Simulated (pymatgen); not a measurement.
# What a change of the lattice constants does to the lines of Sr₂CuSe₃O₉

Sr₂CuSe₃O₉ in the triclinic space group P1̄, a = 7.329 Å, b = 7.894 Å, c = 8.778 Å, α = 102.3°, β = 105.3° and γ = 96.7° (computed by DFT). Kinematic patterns for X-rays of 1.2398 Å, computed for this cell and for copies with all axes scaled by −1.0 % and +0.5 %.

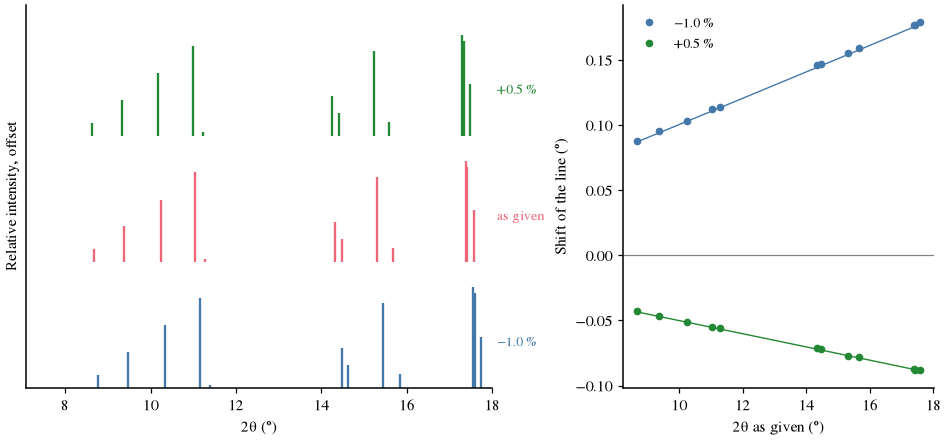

When every axis shrinks by 1.0 %, (001) at 8.68° moves by 0.09° and (012̄) at 17.57° by 0.18°. Differentiating Bragg's law gives Δ(2θ) = −2 tan θ · Δd/d (the curves on the right), so the same strain shifts lines at high angles most. That's why lattice constants are best taken from them. The structure is taken as given: this run doesn't tell whether it is the form that the compound takes at room conditions.

Run times and hardware (pymatgen, X-ray powder pattern, Sr2CuSe3O9): 3 runs, 2.5 to 2.9 s each, on 1 thread of AMD EPYC 7R43 (Zen 3), shared host.
